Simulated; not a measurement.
Al4H: single-point calculation

System: Al4H (slab, 5 atoms in the cell).
Method: DFT, PBEsol, plane waves, PAW, no spin polarisation.

The structure derives from an entry of the Crystallography Open Database. Figures and captions count atoms from 1; the log counts them from 0 in places.

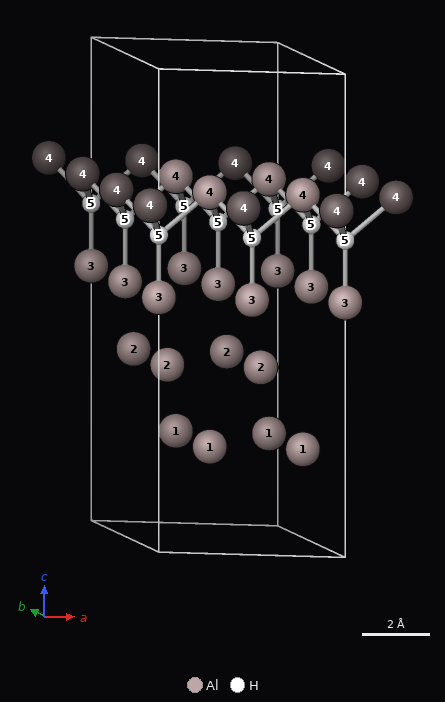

*The structure as given in the input (ball-and-stick view of the 2 × 2 repeat of the cell, with the vacuum cut short, seen slightly off an axis; neighbours outside the cell are drawn fainter; atoms are numbered from 1 in the order of the input).*

### Results in brief

```csv
quantity,value
outcome,converged
electrons treated,13
free energy,−2112.4349 eV
Fermi energy,0.303 eV
gap on the k-point mesh,none (metallic)
largest force (length of the vector),0.125 eV/Å
hardware,"1 thread of Arm Neoverse V1, 24 GiB of memory available, shared host"
wall time,5 s
peak memory,0.36 GiB
```

### Remarks

Settings chosen away from the usual ones: basis.ecutwfc set to 500 eV (from 420).

### Input file
```yaml
crystal:
  lattice:
    - [2.839427007, 0.0, 0.0]
    - [-1.4197135035, 2.4590159203, 0.0]
    - [0.0, 0.0, 25.955147329]
  atoms:
    - { symbol: Al, position: [0.6666666667, 0.3333333333, 0.3274880274] }
    - { symbol: Al, position: [0.3333333333, 0.6666666667, 0.4168106736] }
    - { symbol: Al, position: [0.0, 0.0, 0.5076951096] }
    - { symbol: Al, position: [0.6666666667, 0.3333333333, 0.6275432715] }
    - { symbol: H, position: [0.0, 0.0, 0.58115971] }
basis:
  ecutwfc: "500 eV"
kpoints:
  mp_grid: { grid: [12, 12, 1] }
hamiltonian:
  xc: pbesol
scf:
  occupations: { method: gaussian, width: 0.1 }
output:
  forces: true
  eigenvalues: true
efield:
  axis: 3
  dipole_correction: true
  ramp_width: 0.04
```

Run as:
```bash
dft run input.yaml --threads 1 --pin off --max-ram 2560MiB --backend cpu --events-out ev --progress --plain --runs-dir out
```

### The program's output
```
Engine: dft, aarch64-unknown-linux-gnu
Pseudopotentials: kind: paw
Pseudopotential: Al, paw, valence charge 3, recommended cutoff 420 eV (normal), Al.paw
Pseudopotential: H, paw, valence charge 1, recommended cutoff 420 eV (normal), H.paw
Functional definition: PBEsol
  exchange = pbesol_x
  correlation = pbesol_c
Crystal: 5 atoms, lattice volume = 181.224 Å³
Basis set: ecut = 500 eV, 4619 PW (Γ), exchange–correlation on 48×48×384 points (8 copies of the dense FFT grid, shifted against one another)
Bands: 12, of which v1, the nominal top of the filled ones, is band 7 counted from 1 (6 counted from 0)
Symmetry: 6 space group operations
Space group: P3m1 (ITA 156), of the structure as read, at distance tolerance 5.7e-5 Å
k-points: 19 of 144 (time reversal used)
Non-local potential: Al, projectors of the file, l = 0: 2, l = 1: 2, l = 2: 1
Non-local potential: H, projectors of the file, l = 0: 2, l = 1: 1
PAW form: soft (Blöchl's): semilocal exchange-correlation on the pseudo side does not see the compensation charge
PAW frozen core: Al, regenerated for the run's functional, and the local potential with it (the file was generated under x = pbe(κ = 0.804, μ = 0.2195149727645171), c = pbe(β = 0.06672455060314922))
PAW one-centre angular grid: Al, 110 points (default); XC on 64 Gauss nodes
PAW one-centre angular grid: H, 110 points (default); XC on 64 Gauss nodes
Initial density: superposition of atomic densities (neutral atoms: chi_scale 0, normalization atom), corrected by the library's trained network
Initial wavefunctions: pseudopotential atomic-orbital guess
Functional: x = pbesol(κ = 0.804, μ = 0.12345679012345678), c = pbesol(β = 0.046)
SCF iter   1: F=—  HF=-2112.446254 eV  |F-HF|=—  |Δ(HF+E_count)|=         —  Δρ=2.49e-3  dr2=2.94e-1  ethr=1.77e-3  p=-0.000 e·Å  D=-4.58e-4 V/Å  ΔV_dip=0.01 eV  dr2_dipole=8.69e-2  V_vac-E_F(+/−)=4.29/4.27 eV  ⟨swp⟩=8.8  Hψ=2054  notcnv=0
efield: sawtooth ramp at fractional position 0.9575 (placed from the atoms, in the widest stretch of the axis that holds none; the zero of the levels goes with the place), width 0.0400; the density the first Hamiltonian is built on has a dipole p = -0.000 e·Å; the dipole correction subtracts the counter field D = -4.58e-4 V/Å, which shifts the + side's vacuum level by +0.01 eV against the − side's; the planar-averaged density in the ramp window peaks in size at 5.8e-6 e/Å³
preconditioner: auto → LDOS  [metal: Δε(μ)=0.015 eV  Ē_g=7.179 eV  σ=0.100 eV  W_gap=0.08  n_scr=14 (ndim 8)  ℏωp=9.9 eV  f_vac=0.508  D(μ)=3.73/eV (n_scr^D=14)  β→1.0]
SCF iter   2: F=—  HF=-2112.437309 eV  |F-HF|=—  |Δ(HF+E_count)|=   8.95e-3  Δρ=1.18e-3  dr2=6.11e-2  ethr=1.77e-3  p=0.005 e·Å  D=4.66e-3 V/Å  ΔV_dip=-0.12 eV  dr2_dipole=1.96e-2  V_vac-E_F(+/−)=4.23/4.35 eV  ⟨swp⟩=1.3  Hψ=399  notcnv=0  defer=6
SCF iter   3: F=—  HF=-2112.435031 eV  |F-HF|=—  |Δ(HF+E_count)|=   2.28e-3  Δρ=4.11e-4  dr2=6.88e-3  ethr=4.70e-4  p=0.004 e·Å  D=4.21e-3 V/Å  ΔV_dip=-0.11 eV  dr2_dipole=1.87e-3  V_vac-E_F(+/−)=4.22/4.33 eV  ⟨swp⟩=1.3  Hψ=228  notcnv=0  defer=9
SCF iter   4: F=—  HF=-2112.434814 eV  |F-HF|=—  |Δ(HF+E_count)|=   2.17e-4  Δρ=9.86e-5  dr2=3.51e-5  ethr=5.29e-5  p=0.004 e·Å  D=4.29e-3 V/Å  ΔV_dip=-0.11 eV  dr2_dipole=6.57e-6  V_vac-E_F(+/−)=4.22/4.33 eV  ⟨swp⟩=1.5  Hψ=239  notcnv=0  defer=9
SCF iter   5: F=—  HF=-2112.434850 eV  |F-HF|=—  |Δ(HF+E_count)|=   3.67e-5  Δρ=3.44e-5  dr2=6.32e-6  ethr=2.70e-7  p=0.004 e·Å  D=4.07e-3 V/Å  ΔV_dip=-0.11 eV  dr2_dipole=7.48e-8  V_vac-E_F(+/−)=4.22/4.33 eV  ⟨swp⟩=2.7  Hψ=378  notcnv=0  defer=9
SCF iter   6: F=—  HF=-2112.434850 eV  |F-HF|=—  |Δ(HF+E_count)|=   3.67e-8  Δρ=1.07e-5  dr2=1.30e-6  ethr=4.86e-8  p=0.004 e·Å  D=4.04e-3 V/Å  ΔV_dip=-0.10 eV  dr2_dipole=4.81e-7  V_vac-E_F(+/−)=4.22/4.33 eV  ⟨swp⟩=2.3  Hψ=313  notcnv=0  defer=9
SCF iter   7: F=—  HF=-2112.434851 eV  |F-HF|=—  |Δ(HF+E_count)|=   2.55e-7  Δρ=3.24e-6  dr2=1.13e-7  ethr=1.00e-8  p=0.004 e·Å  D=4.02e-3 V/Å  ΔV_dip=-0.10 eV  dr2_dipole=5.34e-8  V_vac-E_F(+/−)=4.22/4.33 eV  ⟨swp⟩=1.2  Hψ=235  notcnv=0  defer=9
SCF iter   8: F=-2112.434851 eV  HF=-2112.434851 eV  |F-HF|=3.42e-9  |Δ(HF+E_count)|=   4.28e-8  Δρ=7.77e-7  dr2=3.46e-9  ethr=7.69e-10  p=0.004 e·Å  D=4.01e-3 V/Å  ΔV_dip=-0.10 eV  dr2_dipole=1.10e-9  V_vac-E_F(+/−)=4.22/4.33 eV  ⟨swp⟩=10.6  Hψ=1266  notcnv=0
SCF 1 converged in 8 iterations: F = -2112.434851 eV  dr2 = 3.46e-9
  greatest PAW one-centre occupation: 0.469 electrons in one spin orbital (limit 2), on the Al atom at site 3 (counted from 0), in its partial waves of l = 0
SCF converged after 8 iterations
Free energy (F): -2112.434851 eV
Harris-Foulkes:  -2112.434851 eV  (|F-HF|=3.42e-9)
Internal energy: -2112.416927 eV  (E = F + TS)
E sigma→0 (E₀):  -2112.425889 eV
Entropy (-TS):   -0.017924 eV (-3.585 meV/atom)
Fermi energy:    0.303270 eV
Dipole field:    D = 0.003964 V/Å  (p = 0.003970 e·Å, saw-weighted, corrected)
Work function:   Φ+ = 4.2235 eV   Φ− = 4.3264 eV
Levels:          The Fermi level and band energies are counted from a zero that moves with the ramp; work functions are not
--- Per-component energies (eV) ---
  E_band       = -51.668891
  E_kinetic    = 100.803940
  E_local      = -3479.985130  (includes V_loc(G=0)·N_el)
  E_nonlocal   = 43.125155
  E_hartree    = 1712.063894
  E_xc         = -163.977905
  E_vxc        = -124.930646  (∫ρ·V_xc dr)
  E_paw        = -1819.024639  (= ΣΔE_a)
  E_vpaw       = -14.808032  (= ΣTr[D̂ρ^β])
  E_aug_tail   = -0.000389  (compensation charges beyond the density's cutoff)
  E_efield     = 0.000008  (sawtooth field / dipole correction)
  E_vefield    = -0.001226  (∫n·V_field dr)
  E_ewald      = 1494.501582
  E_core_change = 0.076556  (= ΣΔE_core)
  E_smearing   = -0.017924  (= −TS)
  E_closure    = -0.000000  (closes the sum)
  Σ components = -2112.434851   (vs F -2112.434851, Δ=0.00e0)
--- Forces (eV/Å), atoms counted from 1 ---
  atom   1  Al     0.00000000     0.00000000    -0.12503845
  atom   2  Al     0.00000000    -0.00000000     0.11858445
  atom   3  Al    -0.00000000    -0.00000000     0.00022171
  atom   4  Al     0.00000000    -0.00000000     0.01248313
  atom   5  H     -0.00000000     0.00000000    -0.00624016
  max |Σ_I F_I| component: 1.07e-5 eV/Å
--- Band table (eV; the first three rows and the last of 19) ---
  k-point 0: bands = ["-10.5795", "-9.9326", "-8.2846", "-6.0042", "-4.0187", "-1.6014", "1.4588", "3.3809", "4.3444", "5.0831", "5.1997", "6.7959"]
  k-point 1: bands = ["-10.4165", "-9.7669", "-8.1174", "-5.8374", "-3.8641", "-1.4481", "1.6154", "3.5260", "4.5128", "5.2369", "5.3645", "6.9104"]
  k-point 2: bands = ["-9.9309", "-9.2714", "-7.6173", "-5.3391", "-3.4054", "-0.9948", "2.0753", "3.8868", "5.0055", "5.5205", "5.8062", "6.1105"]
  k-point 18: bands = ["-5.1454", "-2.3737", "-2.2824", "-2.2724", "-1.4251", "-0.9924", "-0.6324", "-0.3678", "0.3873", "1.3593", "2.0979", "2.3193"]
```

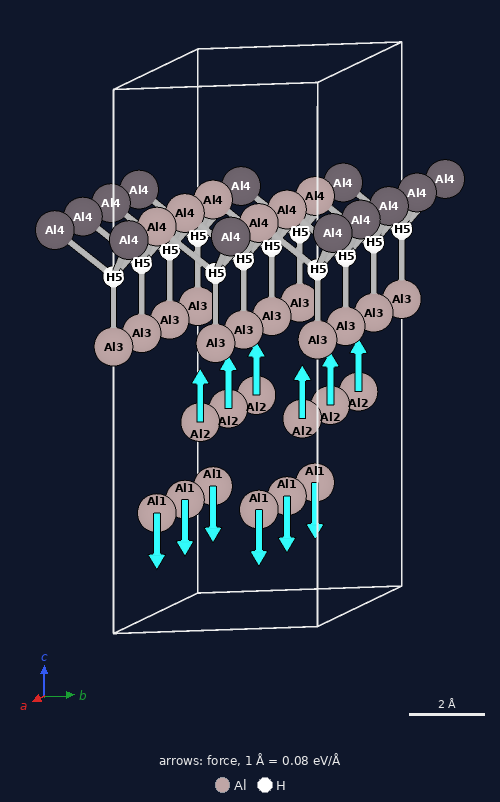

*Forces on the atoms as teal arrows (ball-and-stick view of the 3 × 2 repeat of the cell, with the vacuum cut short, seen slightly off an axis; neighbours outside the cell are drawn fainter; atoms are numbered from 1 in the order of the input); the smallest are left out.*

The largest act on Al1 (0.13 eV/Å); Al2 (0.12 eV/Å). The geometry is not a stationary point of this energy.
